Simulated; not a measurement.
# TiC: X-ray emission and the states behind it

TiC in the cubic space group Fm3̄m, with a = 4.319 Å. A PBE calculation by the program (a plane-wave cutoff of 420 eV and 12 × 12 × 12 k-points). Each emission line was made from the density of states around the emitting atom, broadened by 0.3 eV (Gaussian, full width), by the core hole's lifetime and by 0.05 eV more for each eV of depth, for the lifetime of the hole that is left in the band, without transition matrix elements; energies count from the Fermi level, not from the core level.

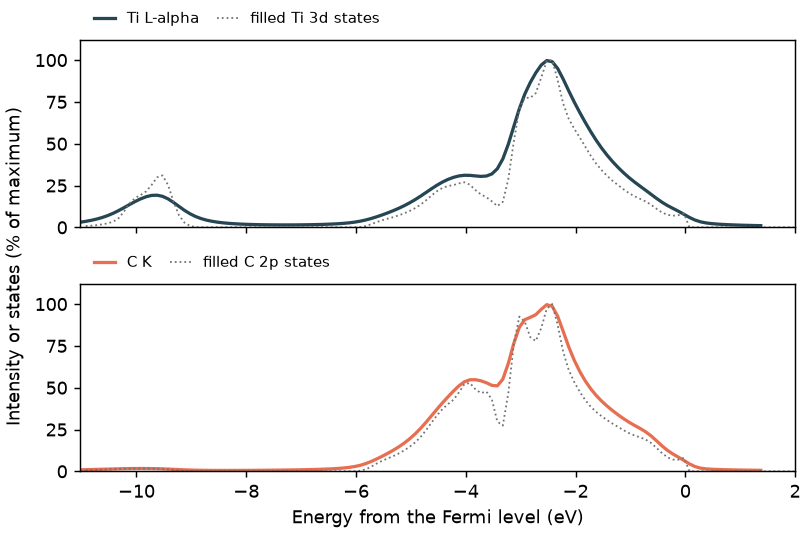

Maxima of at least 15 % of a line's height: Ti L-alpha at −9.7 eV (19 %), −4.0 eV (31 %) and −2.5 eV (100 %); C K at −3.9 eV (55 %) and −2.5 eV (100 %). Each line shows only some of the states around its own atom: Ti L-alpha the d states of Ti; C K the p states of C.

Measured cost: 0.65 s on 4 threads of Arm Neoverse V2, shared host (SCF and DOS, PBE, TiC, 2 atoms, k-mesh 12×12×12, cutoff 420 eV, dense mesh 12×12×12).
